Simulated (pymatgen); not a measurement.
# X-ray and neutron powder patterns of Li₂MoO₃

Li₂MoO₃ in the triclinic space group P1̄, with a = 4.931 Å, b = 4.936 Å, c = 5.212 Å, α = 82.1°, β = 71.2° and γ = 62.9° (computed by DFT). The two patterns below are simulations from the same structure, for X-rays of 0.6887 Å and neutrons of 1.225 Å (without magnetic scattering). The axis Q = 4π sin θ/λ doesn’t depend on the wavelength, so lines of the same planes stand at the same place.

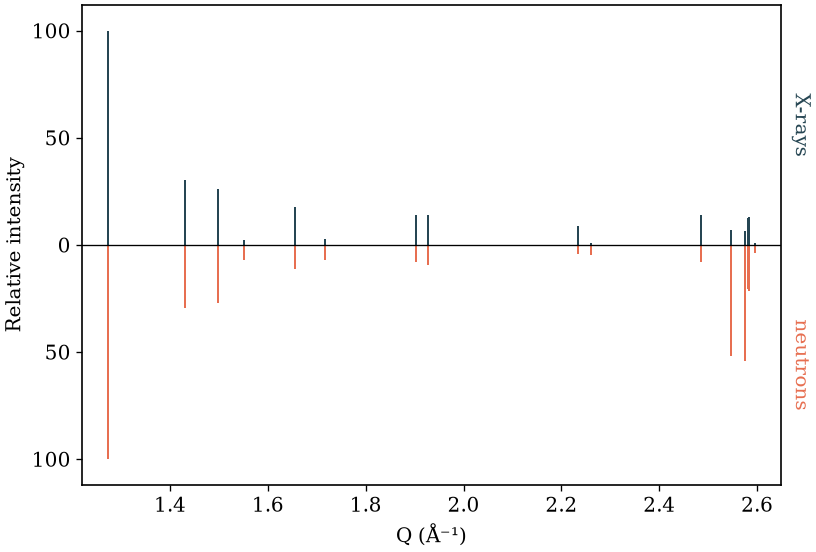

(001), at d = 4.933 Å, is the strongest line with both in the range shown. (11̄1) goes from 6 % with X-rays to 54 % with neutrons. X-rays scatter from electrons, so Mo with 42 of them outweighs Li with 3, and the atoms' scattering falls off towards high Q. Neutrons scatter from nuclei, without such a fall-off, and with scattering lengths that have nothing to do with the number of electrons: 6.7 fm for Mo, 5.8 fm for O and −1.9 fm for Li. The negative sign of Li means a phase opposite to that of the other nuclei. The X-ray pattern was computed with B factors of 1.0 to 1.7 Å², the neutron pattern with the atoms at rest. Both patterns are scaled to their strongest line in the range shown; lines under about 0.5 % are missing. The run says nothing on whether this crystal structure is the stable one.

What the underlying runs cost (pymatgen, Li2MoO3), all on 1 thread of Arm Neoverse V2, shared host:

| run | wall time |
| --- | --- |
| X-ray powder pattern | 1.2 s |
| neutron powder pattern | 1.2 s |
